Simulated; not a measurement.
# interstitial Li in SiO2: molecular dynamics

Aim: see whether the interstitial stays in its void or moves on. The start is relaxed first. Runs: 210 steps of 1 fs under a Langevin thermostat at 600 K; 290 steps of 1 fs under a Langevin thermostat at 840 K. The host cell (P3_221) has 36 atoms, cell charge +1; the extra atom is the last.

The COD cell was measured well above room temperature, so it is larger than a cold one.

All numbers below are computed with an electronic-structure code (DFT PBE, plane waves, PAW, scalar-relativistic, no spin polarisation).

## Step 1: The starting structure

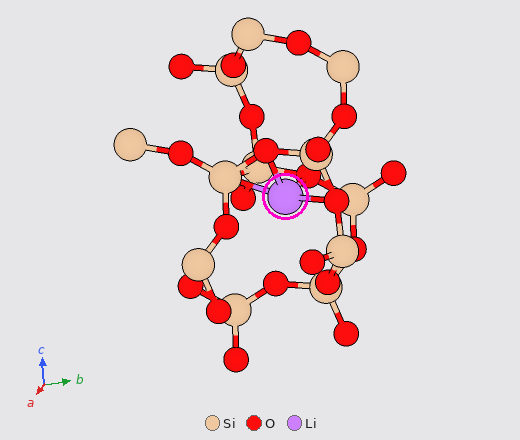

Start, viewed slightly off an axis; silicon light orange, oxygen red, lithium purple. Each atom of the cell is drawn once, at one copy chosen for all pictures, so bonds across the cell's faces may be missing. Ringed: Li37.

The coordinates stand in the first input below.

## Step 2: Preparing the start

input.yaml

```yaml
accuracy: low
crystal:
  lattice:
    - [-2.46485, 4.269245, 5.4151]
    - [4.9297, 0.0, 5.4151]
    - [4.9297, 8.538491, 0.0]
  atoms:
    - { symbol: Si, position: [0.0971833, 0.5694833, 0.9514083] }
    - { symbol: Si, position: [0.4028167, 0.9305167, 0.0347417] }
    - { symbol: Si, position: [0.0, 0.0, 0.26385] }
    - { symbol: O, position: [0.3189833, 0.4700832, 0.9720084] }
    - { symbol: O, position: [0.1810168, 0.0299167, 0.1165416] }
    - { symbol: O, position: [0.9349166, 0.5208166, 0.1080917] }
    - { symbol: O, position: [0.5703001, 0.3073001, 0.1393] }
    - { symbol: O, position: [0.9296999, 0.1926999, 0.3281] }
    - { symbol: O, position: [0.5650834, 0.9791834, 0.0859583] }
    - { symbol: Si, position: [0.0971833, 0.5694833, 0.4514083] }
    - { symbol: Si, position: [0.4028167, 0.9305167, 0.5347417] }
    - { symbol: Si, position: [0.0, 0.0, 0.76385] }
    - { symbol: O, position: [0.3189833, 0.4700832, 0.4720084] }
    - { symbol: O, position: [0.1810168, 0.0299167, 0.6165416] }
    - { symbol: O, position: [0.9349166, 0.5208166, 0.6080917] }
    - { symbol: O, position: [0.5703001, 0.3073001, 0.6393] }
    - { symbol: O, position: [0.9296999, 0.1926999, 0.8281] }
    - { symbol: O, position: [0.5650834, 0.9791834, 0.5859583] }
    - { symbol: Si, position: [0.5971833, 0.0694833, 0.2014083] }
    - { symbol: Si, position: [0.9028167, 0.4305167, 0.2847417] }
    - { symbol: Si, position: [0.5, 0.5, 0.51385] }
    - { symbol: O, position: [0.8189833, 0.9700832, 0.2220084] }
    - { symbol: O, position: [0.6810168, 0.5299167, 0.3665416] }
    - { symbol: O, position: [0.4349166, 0.0208166, 0.3580917] }
    - { symbol: O, position: [0.0703001, 0.8073001, 0.3893] }
    - { symbol: O, position: [0.4296999, 0.6926999, 0.5781] }
    - { symbol: O, position: [0.0650834, 0.4791834, 0.3359583] }
    - { symbol: Si, position: [0.5971833, 0.0694833, 0.7014083] }
    - { symbol: Si, position: [0.9028167, 0.4305167, 0.7847417] }
    - { symbol: Si, position: [0.5, 0.5, 0.01385] }
    - { symbol: O, position: [0.8189833, 0.9700832, 0.7220084] }
    - { symbol: O, position: [0.6810168, 0.5299167, 0.8665416] }
    - { symbol: O, position: [0.4349166, 0.0208166, 0.8580917] }
    - { symbol: O, position: [0.0703001, 0.8073001, 0.8893] }
    - { symbol: O, position: [0.4296999, 0.6926999, 0.0781] }
    - { symbol: O, position: [0.0650834, 0.4791834, 0.8359583] }
    - { symbol: Li, position: [0.3559304, 0.7539456, 0.8817555] }
total_charge: 1
basis:
  ecutwfc: 420.0
kpoints:
  mp_grid: { grid: [1, 1, 1] }
hamiltonian:
  xc: pbe
  pseudopotentials: { kind: paw, paw: { folder: soft_1 } }
scf:
  occupations: { method: fermi_dirac, width: 0.02 }
  lower_state_search: "off"
relax:
  f_tol: 0.08
  max_steps: 25
  adjacent_minimum: "off"
```

Launch:

```console
> dft run input.yaml --threads 1 --pin off --max-ram 3072MiB --backend cpu --events-out ev --progress --plain --runs-dir out
```

Standard output, shortened:

```text
Warning: RAYON_NUM_THREADS=1 ignored (pool sized by the plan → 1); use --threads N
[...]
Pseudopotentials: kind: paw
Pseudopotential: Si, paw, valence charge 4, recommended cutoff 420 eV (normal), <dir>
Pseudopotential: O, paw, valence charge 6, recommended cutoff 420 eV (normal), <dir>
Pseudopotential: Li, paw, valence charge 3, recommended cutoff 420 eV (normal), <dir>
Functional definition: PBE
[...]
Crystal: 37 atoms, lattice volume = 455.867 Å³
Basis set: ecut = 420 eV, 8887 PW (Γ), exchange–correlation on 100×100×144 points (8 copies of the dense FFT grid, shifted against one another)
Bands: 134, of which v1, the nominal top of the filled ones, is band 97 counted from 1 (96 counted from 0)
Symmetry: 1 space group operations
[...]
relax step   5: F+E_penalty+E_count = -21500.30156566 eV  Δ(F+E_penalty+E_count) = -1.209e-1 eV  max|allowed force component| = 2.762e-1 eV/Å  Δτ_max = 0.1954 Å  (8 SCF iters, accepted)
[...]
relax step   7: F+E_penalty+E_count = -21500.44060803 eV  Δ(F+E_penalty+E_count) = -5.765e-2 eV  max|allowed force component| = 1.112e-1 eV/Å  Δτ_max = 0.2000 Å  (5 SCF iters, dr2 threshold 2.59e-5 eV, accepted)
[...]
relax step   8: F+E_penalty+E_count = -21500.47872840 eV  Δ(F+E_penalty+E_count) = -3.812e-2 eV  max|allowed force component| = 6.734e-2 eV/Å  Δτ_max = 0.2000 Å  (8 SCF iters, accepted)
[...]
relax step   9: F+E_penalty+E_count = -21500.48527911 eV  Δ(F+E_penalty+E_count) = -6.551e-3 eV  max|allowed force component| = 2.773e-1 eV/Å  Δτ_max = 0.1918 Å  (8 SCF iters, accepted)
```

## Step 3: The output, continued: start relaxed

Output, continued:

```text
preconditioner: auto → Resta (q_TF=auto, 2.366 Å⁻¹)  ε∞=3.1  [insulator: Δε(μ)=5.871 eV  Ē_g=16.756 eV  σ=0.020 eV  W_gap=1.00  n_scr=102 (ndim 8)  ℏωp=24.1 eV  f_vac=0.099  D(μ)=0.00/eV (n_scr^D=0)  ε∞_Penn≈3.1]
relax step  10: F+E_penalty+E_count = -21500.49621030 eV  Δ(F+E_penalty+E_count) = -1.093e-2 eV  max|allowed force component| = 1.854e-1 eV/Å  Δτ_max = 0.1491 Å  (5 SCF iters, dr2 threshold 2.82e-5 eV, accepted)
preconditioner: auto → Resta (q_TF=auto, 2.366 Å⁻¹)  ε∞=3.1  [insulator: Δε(μ)=5.873 eV  Ē_g=16.771 eV  σ=0.020 eV  W_gap=1.00  n_scr=102 (ndim 8)  ℏωp=24.1 eV  f_vac=0.098  D(μ)=0.00/eV (n_scr^D=0)  ε∞_Penn≈3.1]
relax step  11: F+E_penalty+E_count = -21500.52413005 eV  Δ(F+E_penalty+E_count) = -2.792e-2 eV  max|allowed force component| = 1.535e-1 eV/Å  Δτ_max = 0.2000 Å  (6 SCF iters, dr2 threshold 1.54e-5 eV, accepted)
preconditioner: auto → Resta (q_TF=auto, 2.366 Å⁻¹)  ε∞=3.1  [insulator: Δε(μ)=5.854 eV  Ē_g=16.770 eV  σ=0.020 eV  W_gap=1.00  n_scr=102 (ndim 8)  ℏωp=24.1 eV  f_vac=0.097  D(μ)=0.00/eV (n_scr^D=0)  ε∞_Penn≈3.1]
relax step  12: F+E_penalty+E_count = -21500.55827693 eV  Δ(F+E_penalty+E_count) = -3.415e-2 eV  max|allowed force component| = 1.386e-1 eV/Å  Δτ_max = 0.1993 Å  (6 SCF iters, dr2 threshold 1.05e-5 eV, accepted)
preconditioner: auto → Resta (q_TF=auto, 2.366 Å⁻¹)  ε∞=3.1  [insulator: Δε(μ)=5.844 eV  Ē_g=16.769 eV  σ=0.020 eV  W_gap=1.00  n_scr=102 (ndim 8)  ℏωp=24.1 eV  f_vac=0.097  D(μ)=0.00/eV (n_scr^D=0)  ε∞_Penn≈3.1]
relax step  13: F+E_penalty+E_count = -21500.59722488 eV  Δ(F+E_penalty+E_count) = -3.895e-2 eV  max|allowed force component| = 1.527e-1 eV/Å  Δτ_max = 0.1949 Å  (6 SCF iters, dr2 threshold 1.32e-5 eV, accepted)
preconditioner: auto → Resta (q_TF=auto, 2.366 Å⁻¹)  ε∞=3.1  [insulator: Δε(μ)=5.833 eV  Ē_g=16.769 eV  σ=0.020 eV  W_gap=1.00  n_scr=102 (ndim 8)  ℏωp=24.1 eV  f_vac=0.098  D(μ)=0.00/eV (n_scr^D=0)  ε∞_Penn≈3.1]
relax step  14: F+E_penalty+E_count = -21500.63813906 eV  Δ(F+E_penalty+E_count) = -4.091e-2 eV  max|allowed force component| = 1.363e-1 eV/Å  Δτ_max = 0.1949 Å  (6 SCF iters, dr2 threshold 1.90e-5 eV, accepted)
preconditioner: auto → Resta (q_TF=auto, 2.366 Å⁻¹)  ε∞=3.1  [insulator: Δε(μ)=5.826 eV  Ē_g=16.771 eV  σ=0.020 eV  W_gap=1.00  n_scr=102 (ndim 8)  ℏωp=24.1 eV  f_vac=0.099  D(μ)=0.00/eV (n_scr^D=0)  ε∞_Penn≈3.1]
relax step  15: F+E_penalty+E_count = -21500.67935621 eV  Δ(F+E_penalty+E_count) = -4.122e-2 eV  max|allowed force component| = 2.534e-1 eV/Å  Δτ_max = 0.1921 Å  (6 SCF iters, dr2 threshold 1.48e-5 eV, accepted)
preconditioner: auto → Resta (q_TF=auto, 2.366 Å⁻¹)  ε∞=3.1  [insulator: Δε(μ)=5.821 eV  Ē_g=16.771 eV  σ=0.020 eV  W_gap=1.00  n_scr=102 (ndim 8)  ℏωp=24.1 eV  f_vac=0.100  D(μ)=0.00/eV (n_scr^D=0)  ε∞_Penn≈3.1]
relax step  16: F+E_penalty+E_count = -21500.73152635 eV  Δ(F+E_penalty+E_count) = -5.217e-2 eV  max|allowed force component| = 3.392e-1 eV/Å  Δτ_max = 0.2000 Å  (5 SCF iters, dr2 threshold 5.12e-5 eV, accepted)
preconditioner: auto → Resta (q_TF=auto, 2.366 Å⁻¹)  ε∞=3.1  [insulator: Δε(μ)=5.826 eV  Ē_g=16.781 eV  σ=0.020 eV  W_gap=1.00  n_scr=102 (ndim 8)  ℏωp=24.1 eV  f_vac=0.101  D(μ)=0.00/eV (n_scr^D=0)  ε∞_Penn≈3.1]
relax step  17: F+E_penalty+E_count = -21500.78056256 eV  Δ(F+E_penalty+E_count) = -4.904e-2 eV  max|allowed force component| = 1.528e-1 eV/Å  Δτ_max = 0.1951 Å  (5 SCF iters, dr2 threshold 1.00e-4 eV, accepted)
preconditioner: auto → Resta (q_TF=auto, 2.366 Å⁻¹)  ε∞=3.1  [insulator: Δε(μ)=5.837 eV  Ē_g=16.805 eV  σ=0.020 eV  W_gap=1.00  n_scr=102 (ndim 8)  ℏωp=24.1 eV  f_vac=0.103  D(μ)=0.00/eV (n_scr^D=0)  ε∞_Penn≈3.1]
relax step  18: F+E_penalty+E_count = -21500.79771723 eV  Δ(F+E_penalty+E_count) = -1.715e-2 eV  max|allowed force component| = 3.151e-1 eV/Å  Δτ_max = 0.2000 Å  (9 SCF iters, accepted)
preconditioner: auto → Resta (q_TF=auto, 2.366 Å⁻¹)  ε∞=3.1  [insulator: Δε(μ)=5.855 eV  Ē_g=16.810 eV  σ=0.020 eV  W_gap=1.00  n_scr=102 (ndim 8)  ℏωp=24.1 eV  f_vac=0.101  D(μ)=0.00/eV (n_scr^D=0)  ε∞_Penn≈3.1]
relax step  19: F+E_penalty+E_count = -21500.81628756 eV  Δ(F+E_penalty+E_count) = -1.857e-2 eV  max|allowed force component| = 4.573e-2 eV/Å  Δτ_max = 0.0449 Å  (5 SCF iters, dr2 threshold 2.02e-5 eV, accepted)
preconditioner: auto → Resta (q_TF=auto, 2.366 Å⁻¹)  ε∞=3.1  [insulator: Δε(μ)=5.850 eV  Ē_g=16.807 eV  σ=0.020 eV  W_gap=1.00  n_scr=102 (ndim 8)  ℏωp=24.1 eV  f_vac=0.101  D(μ)=0.00/eV (n_scr^D=0)  ε∞_Penn≈3.1]
relax step  20: F+E_penalty+E_count = -21500.81628977 eV  Δ(F+E_penalty+E_count) = -2.214e-6 eV  max|allowed force component| = 4.633e-2 eV/Å  Δτ_max = 0.0000 Å  (4 SCF iters, accepted)
Free energy (F): -21500.816290 eV
Harris-Foulkes:  -21500.816290 eV  (|F-HF|=7.99e-9)
Internal energy: -21500.816290 eV  (E = F + TS)
E sigma→0 (E₀):  -21500.816290 eV
Fermi energy:    5.489780 eV
--- Per-component energies (eV) ---
  E_band       = -874.093821
  E_kinetic    = 4667.881387
  E_local      = -11615.987568  (includes V_loc(G=0)·N_el)
  E_nonlocal   = 1496.406606
  E_hartree    = 4238.537052
  E_xc         = -2412.922158
  E_vxc        = -2788.786402  (∫ρ·V_xc dr)
  E_paw        = -10094.969215  (= ΣΔE_a)
  E_vpaw       = -1110.704026  (= ΣTr[D̂ρ^β])
  E_aug_tail   = 0.020211  (compensation charges beyond the density's cutoff)
  E_ewald      = -7779.782605
  E_smearing   = -0.000000  (= −TS)
  E_closure    = -0.000000  (closes the sum)
  E_deformation_potential = 12.171155  (in the stress; not in F)
  Σ components = -21500.816290   (vs F -21500.816290, Δ=0.00e0)
--- Forces (eV/Å), atoms counted from 1 ---
  atom   1  Si     0.02693377    -0.04632799     0.00885253
  atom   2  Si    -0.00578999    -0.02955300     0.00479225
  atom   3  Si     0.01914463     0.00328067    -0.00022600
  atom   4  O     -0.00758057     0.02211276     0.01142690
  atom   5  O     -0.00682924     0.01776970    -0.01004325
  atom   6  O      0.00369940     0.03193997    -0.01515053
  atom   7  O      0.00330622     0.01144898     0.00184448
  atom   8  O      0.00967347    -0.00721128    -0.00228222
  atom   9  O      0.00313240     0.01740419    -0.00624892
  atom  10  Si     0.00349068     0.01798091    -0.00668270
  atom  11  Si     0.02409260     0.01864291     0.00055660
  atom  12  Si    -0.01185025     0.01048579     0.01134666
  atom  13  O     -0.00206063    -0.02019830    -0.01064351
  atom  14  O      0.00247092    -0.01470283    -0.00063484
  atom  15  O     -0.01831810    -0.02651993     0.01961140
  atom  16  O      0.00663443     0.01758403    -0.00662823
  atom  17  O      0.02835633    -0.01218164    -0.00910593
  atom  18  O     -0.00961075    -0.00853542     0.01341123
  atom  19  Si     0.00195827     0.00187211    -0.00442789
[...]
  atom  20  Si    -0.01663574    -0.01992630    -0.01481175
  atom  21  Si     0.00484189     0.01314022    -0.00588741
  atom  22  O      0.00194931    -0.01317907    -0.00012812
  atom  23  O     -0.01329117    -0.01603677     0.01447554
  atom  24  O     -0.03585177    -0.03206174     0.01707325
  atom  25  O     -0.00463094    -0.00029349     0.00383818
  atom  26  O     -0.01062121    -0.00345777    -0.00631162
  atom  27  O      0.01106689    -0.00738658    -0.00618384
  atom  28  Si    -0.01302557    -0.01643444     0.01538792
  atom  29  Si    -0.02435163     0.03148974     0.01389017
  atom  30  Si     0.01007534     0.03598317     0.02248229
  atom  31  O     -0.00194324    -0.00205352    -0.00704422
  atom  32  O      0.02943641    -0.00939684    -0.01452167
  atom  33  O      0.01417278     0.03051457    -0.01212000
  atom  34  O     -0.00582053     0.02579419    -0.00743054
  atom  35  O     -0.00180168     0.00820817    -0.00286094
  atom  36  O     -0.00808763     0.00630654     0.01138949
  atom  37  Li    -0.00633799    -0.03650870    -0.02099714
  max |Σ_I F_I| component: 7.64e-6 eV/Å
--- Relaxed structure (20 steps of the walk, 20 accepted, 0 SCFs on fresh bases) ---
  F+E_penalty+E_count = -21500.81628977 eV   max|allowed force component| = 4.633e-2 eV/Å
  atoms:
    - { symbol: Si, position: [0.0960411884756503, 0.5771408642353539, 0.9553877713334246] }
    - { symbol: Si, position: [0.3955775339983407, 0.9475045663782092, 0.03600306079433452] }
    - { symbol: Si, position: [-0.004116983667418591, 0.006190853497714636, 0.26981547666777284] }
    - { symbol: O, position: [0.3269389811039365, 0.47834320049094986, 0.9702231107261767] }
    - { symbol: O, position: [0.1740200009614458, 0.05120807662476778, 0.11950273030817439] }
    - { symbol: O, position: [0.9295118858556038, 0.5189344899734559, 0.10733189638335994] }
    - { symbol: O, position: [0.5702016568972557, 0.3147502645259946, 0.1555870952064192] }
    - { symbol: O, position: [0.9124084351272894, 0.1976136154626234, 0.33985715567169483] }
    - { symbol: O, position: [0.5679243924151717, 1.0028801445359226, 0.0740796553017799] }
    - { symbol: Si, position: [0.08758603740632584, 0.5761413486747065, 0.45420814719635516] }
    - { symbol: Si, position: [0.39688513255742885, 0.9370350081696989, 0.5348420104999013] }
    - { symbol: Si, position: [-0.0037958686134338653, 0.0057808716951816, 0.7693239478545576] }
    - { symbol: O, position: [0.3079152721676442, 0.46277041697854593, 0.4815261490738154] }
    - { symbol: O, position: [0.1739230454489732, 0.0370082045527355, 0.6173367457458113] }
    - { symbol: O, position: [0.9179535763749957, 0.5308230033846181, 0.6113919554928751] }
    - { symbol: O, position: [0.5699833298085303, 0.31840675307867805, 0.6439897630010023] }
    - { symbol: O, position: [0.9258893434077142, 0.20000248673735727, 0.8345529118174031] }
    - { symbol: O, position: [0.5647767660221282, 0.9878066284199243, 0.5818206523451752] }
    - { symbol: Si, position: [0.5973970872332474, 0.07231491239477233, 0.20378524530511535] }
    - { symbol: Si, position: [0.8945260501889509, 0.4358576678496979, 0.28665015926322884] }
    - { symbol: Si, position: [0.49255960890379735, 0.5050353353137685, 0.5094845627050801] }
    - { symbol: O, position: [0.8183743439922982, 0.964526698216425, 0.22819642966635778] }
    - { symbol: O, position: [0.668600204646028, 0.545520214615201, 0.36079142914602946] }
    - { symbol: O, position: [0.4270494914168814, 0.014224288100496252, 0.35687455147890795] }
    - { symbol: O, position: [0.07608877729852265, 0.8134509160642449, 0.3947229547433855] }
    - { symbol: O, position: [0.4265986682375561, 0.6911450058999764, 0.5880567268701022] }
    - { symbol: O, position: [0.05946445372136286, 0.48905620997305344, 0.3338310502675029] }
    - { symbol: Si, position: [0.593061441685077, 0.07343792614159, 0.7033080485374712] }
    - { symbol: Si, position: [0.9064173765827215, 0.4376872699871468, 0.7877518097751393] }
    - { symbol: Si, position: [0.49913051665009145, 0.507774216281448, 0.030144648526507778] }
    - { symbol: O, position: [0.8122515383672693, 0.9701638991066972, 0.731827062902084] }
    - { symbol: O, position: [0.6759382224107332, 0.5345454647743307, 0.8718621488164248] }
    - { symbol: O, position: [0.4203169285136281, 0.0300418198491961, 0.8569323949474553] }
    - { symbol: O, position: [0.07421922192832653, 0.8157611978291852, 0.8966650888911118] }
    - { symbol: O, position: [0.42234857025422756, 0.7058510834537702, 0.08860540124790461] }
    - { symbol: O, position: [0.07519322959742075, 0.4911463323866712, 0.8302227044774896] }
    - { symbol: Li, position: [0.5067713426242788, 0.5060639443458903, 0.7652628470126673] }
```

Run time: 77 s. Hardware: 1 thread of Arm Neoverse V2, shared host; peak memory 0.5 GiB.

Step by step:

| step | energy from step 1 (eV/cell) | largest force component (eV/Å) |
| --- | --- | --- |
| 1 | 0.0000 | 4.3729 |
| 2 | -0.6139 | 2.9156 |
| 3 | -1.3282 | 0.5475 |
| 4 | -1.5264 | 0.2454 |
| 5 | -1.6474 | 0.2762 |
| 6 | -1.7288 | 0.2109 |
| 7 | -1.7864 | 0.1112 |
| 8 | -1.8245 | 0.0673 |
| 9 | -1.8311 | 0.2773 |
| 10 | -1.8420 | 0.1854 |
| 11 | -1.8699 | 0.1535 |
| 12 | -1.9041 | 0.1386 |
| 13 | -1.9430 | 0.1527 |
| 14 | -1.9840 | 0.1363 |
| 15 | -2.0252 | 0.2534 |
| 16 | -2.0773 | 0.3392 |
| 17 | -2.1264 | 0.1528 |
| 18 | -2.1435 | 0.3151 |
| 19 | -2.1621 | 0.0457 |
| 20 | -2.1621 | 0.0463 |

Step 1 is the start. Step 20 solves the same geometry again.

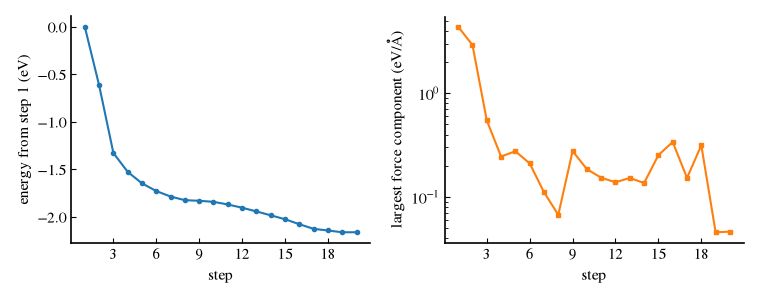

How energy and force went from step to step.

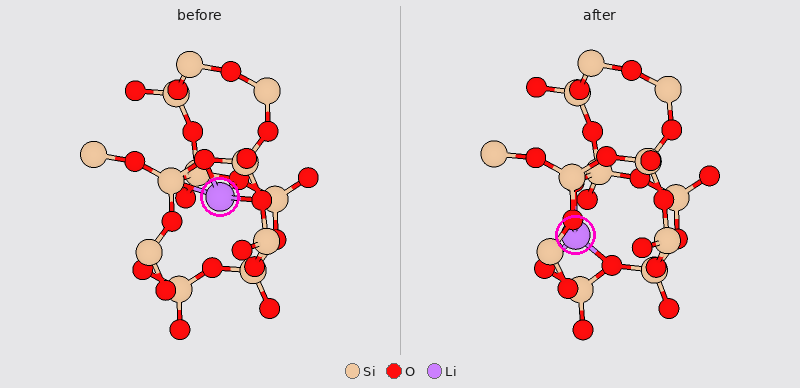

The structure before (left) and after (right), drawn at the same scale. Each atom of the cell is drawn once, at one copy chosen for all pictures, so bonds across the cell's faces may be missing.

Largest move: Li37, 2.26 Å.

(Part 1 of 3 ends here.)
